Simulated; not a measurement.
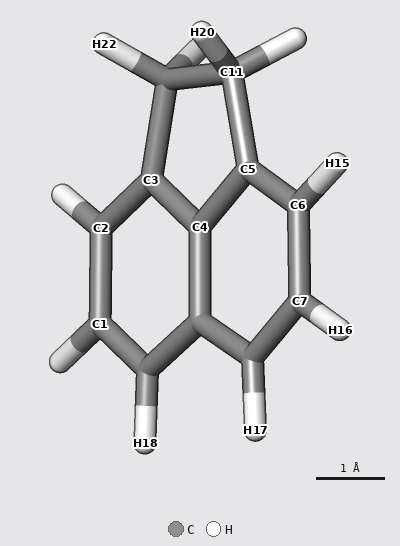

The starting structure (stick view, seen at a tilt; atoms are numbered from 1 in the order of the input). Bond lengths as drawn: C–C 1.37 to 1.55 Å and C–H 1.08 to 1.09 Å.

## Molecular dynamics of C12H10 (part 1 of 3)

The run: molecular dynamics of C12H10. Method and program: RKS revPBE-d4/def2-SVP.

The geometry comes from this level: PBE0-D4/def2-TZVP. Figures and captions count atoms from 1; the log counts them from 0 in places.

**Log**
```
Functional definition: revPBE
  name "revPBE"
  cite "Zhang & Yang, Phys. Rev. Lett. 80, 890 (1998) doi:10.1103/PhysRevLett.80.890"
  cite "Perdew, Burke & Ernzerhof, Phys. Rev. Lett. 77, 3865 (1996) doi:10.1103/PhysRevLett.77.3865"
  parameter kappa = 1.245
  parameter beta = 0.06672455060314922
  exchange = pbe_x(kappa = kappa, mu = beta*pi^2/3)
  correlation = pbe_c(beta = beta)
2476 factors; their error is unknown
mean field evaluation 1: about -12578.6881 eV, gradient 7.5e1 eV
mean field evaluation 2: about -12567.3042 eV, gradient 1.0e2 eV
mean field evaluation 4: about -12594.7445 eV, gradient 1.2e1 eV
mean field evaluation 8: about -12595.1575 eV, gradient 1.1e-1 eV
mean field evaluation 16: about -12594.9958 eV, gradient 1.2e-3 eV
mean field -12594.99584199 eV, -462.8575599984 hartree, gradient 3.3e-5 eV, S^2 0.000000; 0 other end points of the search recorded, 0 dependent functions left out
the calculation of the forces begins
reference -12594.99589332 eV, -462.8575618848 hartree; 41, 41 occupied and 177, 177 virtual orbitals, 2476 factors
md step     0: t =     0.00 fs  T =   500.0 K  F+E_penalty+E_count = -12597.46201454 eV  E_kin = 1.292600 eV  conserved = -12596.16941455 eV  (33 SCF iters)
these checks for a lower state are left out or cut short: starts, cluster_reference, orbital_swaps, neighbouring_geometries, increment
2476 factors; their error is unknown
mean field -12594.82877958 eV, -462.8514205679 hartree, gradient 1.6e-5 eV, S^2 0.000000; 0 other end points of the search recorded, 0 dependent functions left out
the calculation of the forces begins
reference -12594.82883076 eV, -462.8514224489 hartree; 41, 41 occupied and 177, 177 virtual orbitals, 2476 factors
md step     1: t =     1.00 fs  T =   440.9 K  F+E_penalty+E_count = -12597.29864345 eV  E_kin = 1.139812 eV  conserved = -12596.15883099 eV  (33 SCF iters, 5 dispersion substeps)
[... from here on the SCF iterations and repeated set-up lines of each step are left out, up to the last step ...]
md step     2: t =     2.00 fs  T =   365.0 K  F+E_penalty+E_count = -12597.09174955 eV  E_kin = 0.943652 eV  conserved = -12596.14809781 eV  (34 SCF iters, 5 dispersion substeps)
md step     3: t =     3.00 fs  T =   324.9 K  F+E_penalty+E_count = -12596.99320607 eV  E_kin = 0.839993 eV  conserved = -12596.15321323 eV  (34 SCF iters, 5 dispersion substeps)
md step     4: t =     4.00 fs  T =   302.2 K  F+E_penalty+E_count = -12596.94099941 eV  E_kin = 0.781155 eV  conserved = -12596.15984411 eV  (34 SCF iters, 5 dispersion substeps)
md step     5: t =     5.00 fs  T =   263.7 K  F+E_penalty+E_count = -12596.83792826 eV  E_kin = 0.681681 eV  conserved = -12596.15624767 eV  (34 SCF iters, 5 dispersion substeps)
md step     6: t =     6.00 fs  T =   222.1 K  F+E_penalty+E_count = -12596.72404608 eV  E_kin = 0.574161 eV  conserved = -12596.14988518 eV  (34 SCF iters, 5 dispersion substeps)
md step     7: t =     7.00 fs  T =   210.0 K  F+E_penalty+E_count = -12596.69043738 eV  E_kin = 0.542937 eV  conserved = -12596.14750050 eV  (34 SCF iters, 5 dispersion substeps)
md step     8: t =     8.00 fs  T =   241.4 K  F+E_penalty+E_count = -12596.77423677 eV  E_kin = 0.624137 eV  conserved = -12596.15009957 eV  (34 SCF iters, 5 dispersion substeps)
md step     9: t =     9.00 fs  T =   300.7 K  F+E_penalty+E_count = -12596.93404575 eV  E_kin = 0.777359 eV  conserved = -12596.15668725 eV  (34 SCF iters, 5 dispersion substeps)
md step    10: t =    10.00 fs  T =   349.3 K  F+E_penalty+E_count = -12597.06690242 eV  E_kin = 0.902982 eV  conserved = -12596.16392018 eV  (34 SCF iters, 5 dispersion substeps)
md step    11: t =    11.00 fs  T =   348.8 K  F+E_penalty+E_count = -12597.06674393 eV  E_kin = 0.901725 eV  conserved = -12596.16501904 eV  (34 SCF iters, 5 dispersion substeps)
md step    12: t =    12.00 fs  T =   298.6 K  F+E_penalty+E_count = -12596.92765897 eV  E_kin = 0.771847 eV  conserved = -12596.15581201 eV  (34 SCF iters, 5 dispersion substeps)
md step    13: t =    13.00 fs  T =   249.3 K  F+E_penalty+E_count = -12596.79116451 eV  E_kin = 0.644439 eV  conserved = -12596.14672572 eV  (34 SCF iters, 5 dispersion substeps)
md step    14: t =    14.00 fs  T =   244.6 K  F+E_penalty+E_count = -12596.78459049 eV  E_kin = 0.632213 eV  conserved = -12596.15237750 eV  (34 SCF iters, 5 dispersion substeps)
md step    15: t =    15.00 fs  T =   260.4 K  F+E_penalty+E_count = -12596.83363899 eV  E_kin = 0.673313 eV  conserved = -12596.16032589 eV  (34 SCF iters, 5 dispersion substeps)
md step    16: t =    16.00 fs  T =   256.2 K  F+E_penalty+E_count = -12596.82042343 eV  E_kin = 0.662209 eV  conserved = -12596.15821433 eV  (34 SCF iters, 5 dispersion substeps)
md step    17: t =    17.00 fs  T =   235.9 K  F+E_penalty+E_count = -12596.76221827 eV  E_kin = 0.609953 eV  conserved = -12596.15226566 eV  (35 SCF iters, 5 dispersion substeps)
md step    18: t =    18.00 fs  T =   229.6 K  F+E_penalty+E_count = -12596.74268758 eV  E_kin = 0.593454 eV  conserved = -12596.14923347 eV  (35 SCF iters, 5 dispersion substeps)
md step    19: t =    19.00 fs  T =   254.1 K  F+E_penalty+E_count = -12596.80779955 eV  E_kin = 0.656952 eV  conserved = -12596.15084744 eV  (57 SCF iters, 5 dispersion substeps)
md step    20: t =    20.00 fs  T =   299.9 K  F+E_penalty+E_count = -12596.93168636 eV  E_kin = 0.775340 eV  conserved = -12596.15634682 eV  (34 SCF iters, 5 dispersion substeps)
md step    21: t =    21.00 fs  T =   335.3 K  F+E_penalty+E_count = -12597.02940892 eV  E_kin = 0.866912 eV  conserved = -12596.16249673 eV  (34 SCF iters, 5 dispersion substeps)
md step    22: t =    22.00 fs  T =   327.8 K  F+E_penalty+E_count = -12597.01113331 eV  E_kin = 0.847321 eV  conserved = -12596.16381215 eV  (34 SCF iters, 5 dispersion substeps)
md step    23: t =    23.00 fs  T =   275.4 K  F+E_penalty+E_count = -12596.86801021 eV  E_kin = 0.711862 eV  conserved = -12596.15614837 eV  (34 SCF iters, 5 dispersion substeps)
md step    24: t =    24.00 fs  T =   222.5 K  F+E_penalty+E_count = -12596.72218492 eV  E_kin = 0.575152 eV  conserved = -12596.14703259 eV  (34 SCF iters, 5 dispersion substeps)
md step    25: t =    25.00 fs  T =   213.2 K  F+E_penalty+E_count = -12596.70242019 eV  E_kin = 0.551198 eV  conserved = -12596.15122266 eV  (34 SCF iters, 5 dispersion substeps)
md step    26: t =    26.00 fs  T =   230.1 K  F+E_penalty+E_count = -12596.75404932 eV  E_kin = 0.594742 eV  conserved = -12596.15930777 eV  (34 SCF iters, 5 dispersion substeps)
md step    27: t =    27.00 fs  T =   232.0 K  F+E_penalty+E_count = -12596.75818693 eV  E_kin = 0.599736 eV  conserved = -12596.15845111 eV  (34 SCF iters, 5 dispersion substeps)
md step    28: t =    28.00 fs  T =   217.0 K  F+E_penalty+E_count = -12596.71416286 eV  E_kin = 0.561018 eV  conserved = -12596.15314524 eV  (34 SCF iters, 5 dispersion substeps)
md step    29: t =    29.00 fs  T =   211.0 K  F+E_penalty+E_count = -12596.69533665 eV  E_kin = 0.545448 eV  conserved = -12596.14988896 eV  (34 SCF iters, 5 dispersion substeps)
md step    30: t =    30.00 fs  T =   232.0 K  F+E_penalty+E_count = -12596.75064344 eV  E_kin = 0.599649 eV  conserved = -12596.15099411 eV  (34 SCF iters, 5 dispersion substeps)
md step    31: t =    31.00 fs  T =   273.7 K  F+E_penalty+E_count = -12596.86335265 eV  E_kin = 0.707687 eV  conserved = -12596.15566608 eV  (34 SCF iters, 5 dispersion substeps)
md step    32: t =    32.00 fs  T =   310.1 K  F+E_penalty+E_count = -12596.96258125 eV  E_kin = 0.801675 eV  conserved = -12596.16090595 eV  (35 SCF iters, 5 dispersion substeps)
md step    33: t =    33.00 fs  T =   312.6 K  F+E_penalty+E_count = -12596.97108141 eV  E_kin = 0.808243 eV  conserved = -12596.16283866 eV  (35 SCF iters, 5 dispersion substeps)
md step    34: t =    34.00 fs  T =   275.6 K  F+E_penalty+E_count = -12596.86963172 eV  E_kin = 0.712488 eV  conserved = -12596.15714342 eV  (35 SCF iters, 5 dispersion substeps)
md step    35: t =    35.00 fs  T =   234.2 K  F+E_penalty+E_count = -12596.75316390 eV  E_kin = 0.605347 eV  conserved = -12596.14781727 eV  (35 SCF iters, 5 dispersion substeps)
md step    36: t =    36.00 fs  T =   233.3 K  F+E_penalty+E_count = -12596.75320522 eV  E_kin = 0.603254 eV  conserved = -12596.14995141 eV  (35 SCF iters, 5 dispersion substeps)
md step    37: t =    37.00 fs  T =   264.2 K  F+E_penalty+E_count = -12596.84149994 eV  E_kin = 0.682898 eV  conserved = -12596.15860161 eV  (34 SCF iters, 5 dispersion substeps)
md step    38: t =    38.00 fs  T =   283.6 K  F+E_penalty+E_count = -12596.89285875 eV  E_kin = 0.733255 eV  conserved = -12596.15960370 eV  (35 SCF iters, 5 dispersion substeps)
md step    39: t =    39.00 fs  T =   280.4 K  F+E_penalty+E_count = -12596.87980897 eV  E_kin = 0.724763 eV  conserved = -12596.15504550 eV  (35 SCF iters, 5 dispersion substeps)
md step    40: t =    40.00 fs  T =   274.9 K  F+E_penalty+E_count = -12596.86230718 eV  E_kin = 0.710571 eV  conserved = -12596.15173616 eV  (35 SCF iters, 5 dispersion substeps)
md step    41: t =    41.00 fs  T =   285.1 K  F+E_penalty+E_count = -12596.88940557 eV  E_kin = 0.737126 eV  conserved = -12596.15227920 eV  (34 SCF iters, 5 dispersion substeps)
md step    42: t =    42.00 fs  T =   309.0 K  F+E_penalty+E_count = -12596.95434486 eV  E_kin = 0.798747 eV  conserved = -12596.15559759 eV  (33 SCF iters, 5 dispersion substeps)
md step    43: t =    43.00 fs  T =   327.6 K  F+E_penalty+E_count = -12597.00683334 eV  E_kin = 0.846902 eV  conserved = -12596.15993168 eV  (34 SCF iters, 5 dispersion substeps)
md step    44: t =    44.00 fs  T =   317.1 K  F+E_penalty+E_count = -12596.98245269 eV  E_kin = 0.819684 eV  conserved = -12596.16276890 eV  (34 SCF iters, 5 dispersion substeps)
md step    45: t =    45.00 fs  T =   267.4 K  F+E_penalty+E_count = -12596.84952487 eV  E_kin = 0.691153 eV  conserved = -12596.15837163 eV  (34 SCF iters, 5 dispersion substeps)
md step    46: t =    46.00 fs  T =   208.5 K  F+E_penalty+E_count = -12596.68679340 eV  E_kin = 0.538891 eV  conserved = -12596.14790195 eV  (35 SCF iters, 5 dispersion substeps)
md step    47: t =    47.00 fs  T =   191.8 K  F+E_penalty+E_count = -12596.64360569 eV  E_kin = 0.495724 eV  conserved = -12596.14788127 eV  (35 SCF iters, 5 dispersion substeps)
md step    48: t =    48.00 fs  T =   217.9 K  F+E_penalty+E_count = -12596.72102668 eV  E_kin = 0.563442 eV  conserved = -12596.15758462 eV  (35 SCF iters, 5 dispersion substeps)
md step    49: t =    49.00 fs  T =   240.3 K  F+E_penalty+E_count = -12596.78167936 eV  E_kin = 0.621235 eV  conserved = -12596.16044402 eV  (34 SCF iters, 5 dispersion substeps)
these checks for a lower state are left out or cut short: starts, cluster_reference, orbital_swaps, neighbouring_geometries, increment
2476 factors; their error is unknown
mean field -12594.31038148 eV, -462.8323697891 hartree, gradient 1.8e-5 eV, S^2 0.000000; 0 other end points of the search recorded, 0 dependent functions left out
the calculation of the forces begins
reference -12594.31043372 eV, -462.8323717089 hartree; 41, 41 occupied and 177, 177 virtual orbitals, 2476 factors
2476 factors; their error is unknown
mean field evaluation 416: about -12594.4722 eV, gradient 6.4e-1 eV
mean field -12594.31038148 eV, -462.8323697891 hartree, gradient 1.8e-5 eV, S^2 0.000000; 1 other end points of the search recorded, 0 dependent functions left out
the calculation of the forces begins
reference -12594.31043372 eV, -462.8323717089 hartree; 41, 41 occupied and 177, 177 virtual orbitals, 2476 factors
md step    50: t =    50.00 fs  T =   237.9 K  F+E_penalty+E_count = -12596.77135071 eV  E_kin = 0.615107 eV  conserved = -12596.15624414 eV  (57 SCF iters, 5 dispersion substeps)
```

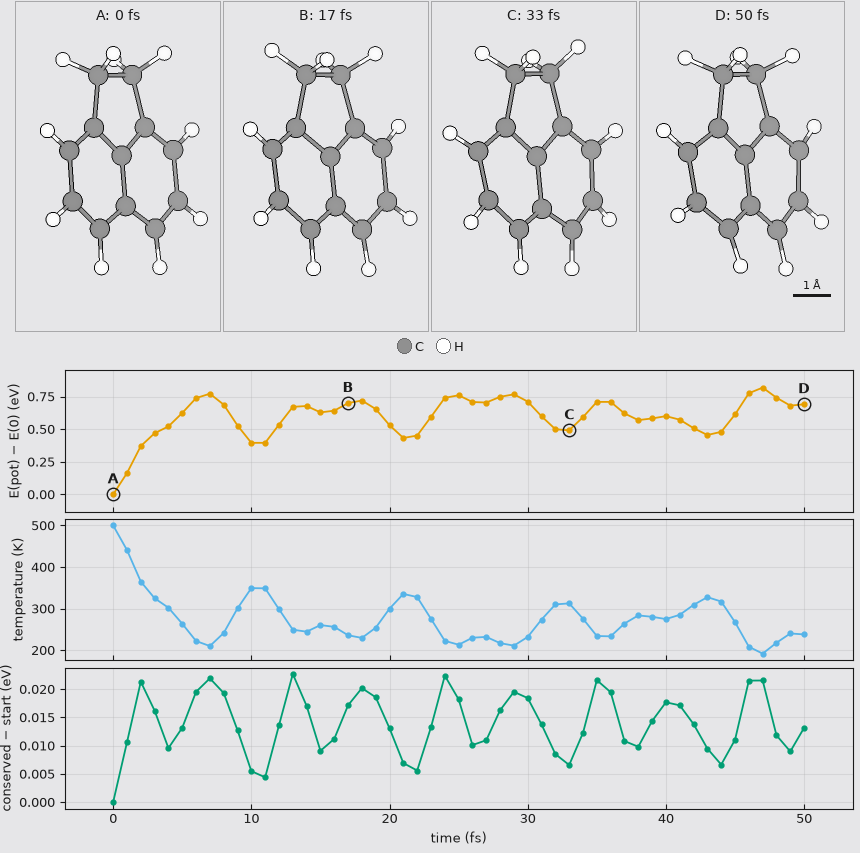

Frames of the molecular dynamics (ball-and-stick, seen at a tilt) above the curves, on which the letters mark them. The trajectory kept here has 51 frames over 50 fs. The temperature starts at 500 K, ranges from 192 to 500 K and averages 257 K over the second half. The potential energy ends 0.691 eV above its first value. The conserved quantity stays within 0.023 eV. After an unweighted best fit of the last frame on the first, the root-mean-square displacement is 0.15 Å, and H18 has moved furthest (0.38 Å).

```
Total energy: -12596.77140295 eV, -462.9228106602 hartree
Atom 0 at     1.083682    -2.512244     0.357416 Å, force     0.622332     1.021106    -0.376977 eV/Å
Atom 1 at     1.877859    -1.412296    -0.113737 Å, force     0.654574    -0.428615    -1.342589 eV/Å
Atom 2 at     1.240098    -0.221022    -0.448797 Å, force     2.978592    -0.475880    -0.091596 eV/Å
Atom 3 at    -0.010234     0.007387     0.037782 Å, force    -1.899174    -0.773201     0.278093 eV/Å
Atom 4 at    -0.477205     1.290956    -0.253036 Å, force    -0.427589     0.072188     0.705966 eV/Å
Atom 5 at    -1.766143     1.605116     0.177379 Å, force     1.525461     1.839870    -0.168201 eV/Å
Atom 6 at    -2.445429     0.659184     0.956811 Å, force    -2.013433    -0.340112     0.155672 eV/Å
Atom 7 at    -2.048880    -0.648059     1.164504 Å, force     0.422440    -0.593105    -0.794165 eV/Å
Atom 8 at    -0.785466    -1.023606     0.637805 Å, force    -0.015339     0.112689     0.393778 eV/Å
Atom 9 at    -0.241868    -2.333086     0.686580 Å, force    -0.620062     0.532910     0.287883 eV/Å
Atom 10 at     0.619850     2.038096    -0.968140 Å, force    -0.669907     1.441563    -0.382096 eV/Å
Atom 11 at     1.761629     1.007723    -1.167637 Å, force     1.181602    -0.003524     0.021022 eV/Å
Atom 12 at     1.611190    -3.440570     0.344173 Å, force     0.191800    -1.318638     0.342649 eV/Å
Atom 13 at     2.945356    -1.595955    -0.457448 Å, force    -0.947771     0.093891     0.448844 eV/Å
Atom 14 at    -2.043496     2.681375     0.037113 Å, force    -0.589554    -0.714747     0.168068 eV/Å
Atom 15 at    -3.469559     0.840478     1.294918 Å, force    -0.252648     0.614916     0.148706 eV/Å
Atom 16 at    -2.731202    -1.438633     1.540872 Å, force     0.177337     0.442344     0.262621 eV/Å
Atom 17 at    -0.994632    -3.050854     1.013357 Å, force     0.371322    -0.892289     0.164814 eV/Å
Atom 18 at     0.967275     2.958092    -0.393286 Å, force    -0.336320    -0.635232    -0.439478 eV/Å
Atom 19 at     0.105816     2.405471    -1.910106 Å, force     0.905693    -0.013694     0.272877 eV/Å
Atom 20 at     2.780226     1.313410    -0.710598 Å, force    -1.198271    -0.088189    -0.605860 eV/Å
Atom 21 at     1.953343     0.789465    -2.258516 Å, force    -0.061085     0.105751     0.549970 eV/Å
Dipole moment:     0.095994     0.117695    -0.145822 e Å
```

**Trajectory as extended XYZ (Å, eV, eV/Å), 22 of the 51 frames kept, from step=0 to step=50**
```
22
Properties=species:S:1:pos:R:3:forces:R:3 step=0 time_fs=0.0 energy=-12597.46201 temperature=500.0
C     1.0983   -2.4899    0.3493    0.3785  -0.2328  -0.0858
C     1.8417   -1.4800   -0.3046    0.3271  -0.3301  -0.0320
C     1.2729   -0.2461   -0.4673    0.1772   0.4665  -0.2304
C    -0.0247   -0.0319    0.0211    0.0344   0.0445  -0.0294
C    -0.4771    1.2748   -0.2149    0.3970   0.2757  -0.2617
C    -1.7304    1.6238    0.2092   -0.3694   0.2753   0.0683
C    -2.5193    0.6529    0.8689   -0.2899   0.3475   0.0096
C    -2.0747   -0.6264    1.0998   -0.0246  -0.3985   0.1426
C    -0.7851   -1.0150    0.6731   -0.1626  -0.2101   0.1390
C    -0.1726   -2.2788    0.8267   -0.3640  -0.1040   0.1909
C     0.6044    2.0407   -0.9313    0.0482  -0.1696   0.0334
C     1.7683    1.0267   -1.1027   -0.1655   0.0180   0.0670
H     1.5520   -3.4668    0.4767    0.2557  -0.5327   0.0659
H     2.8417   -1.6983   -0.6634    0.5346  -0.1086  -0.1945
H    -2.1283    2.6205    0.0518   -0.2053   0.5344  -0.0878
H    -3.5122    0.9327    1.2038   -0.5430   0.1611   0.1805
H    -2.7122   -1.3406    1.6099   -0.3236  -0.3936   0.2691
H    -0.7083   -3.0813    1.3224   -0.3006  -0.4134   0.2660
H     0.9167    2.9157   -0.3549    0.1353   0.4702   0.2773
H     0.2521    2.4145   -1.8964   -0.1911   0.2240  -0.4794
H     2.6833    1.3804   -0.6201    0.4902   0.1627   0.2230
H     2.0134    0.8723   -2.1570    0.1614  -0.0865  -0.5317
```

The run behind this (22 atoms in its input) took 81 s of wall time on one NVIDIA H100 GPU, with 4 threads of AMD EPYC 7R13. Launch command: `dft run in.yaml --threads 4 --pin off --events-out ev --progress --plain --max-ram 66560MiB --backend cuda --devices 0, --max-vram 37GiB`. The host and GPU were shared, so the time is rough. The program was a development build.
